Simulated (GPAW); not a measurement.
# The Se K edge of TaSe₂ in polarised light

TaSe₂ (space group R3̄m, No. 166); a = 3.437 Å and c = 19.210 Å. The absorbing Se atom has three Ta at 2.55 Å as nearest neighbours. GPAW gave the spectrum, with LDA and dipole transitions into the empty bands. One of the 12 atoms of the repeated cell carries a core hole, and the excited electron sits in the lowest empty state. Each line is drawn as a Gaussian of 2.33 eV full width that widens to 3.5 eV at 25 eV.

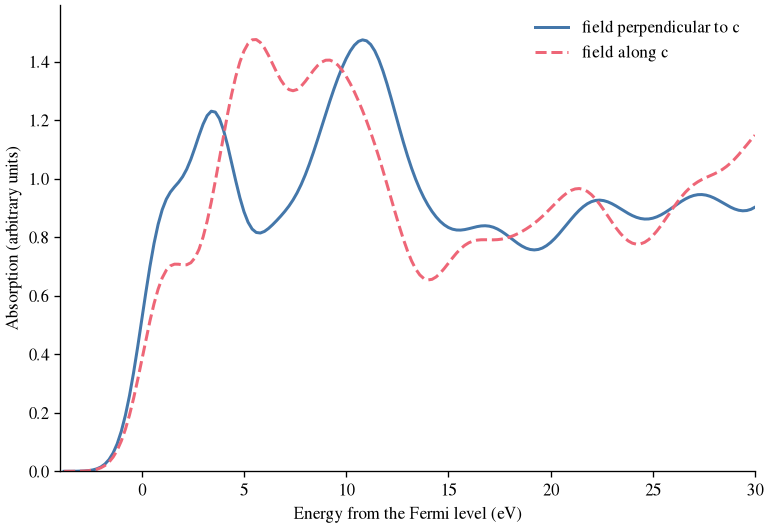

The highest maximum belongs to the field along c, at 5.5 eV; the curve for the field perpendicular to c peaks at 10.8 eV with 100 % of that height. At a K edge the field picks out the empty p states that point along it, so the difference shows how these are oriented. The curves are means over the equivalent atoms of the cell. The cell is small for a core hole: its images are 6.9 Å away. TaSe₂ normally takes another structure (P6₃/mmc).

Values given without a source come from calculations.

Run times and hardware (GPAW, LDA, TaSe2, cutoff 430 eV), all on 4 MPI ranks of Intel Xeon Platinum 8559C (Emerald Rapids), shared host:

| run | atoms | k-mesh | spectrum's k-mesh | empty bands | core hole | wall time |
| --- | --- | --- | --- | --- | --- | --- |
| SCF | 3 | 8×8×8 | – | – | – | 68 s |
| core-level spectrum | 12 | 3×3×3 | 4×4×4 | 178 | XCH | 4.3 min |
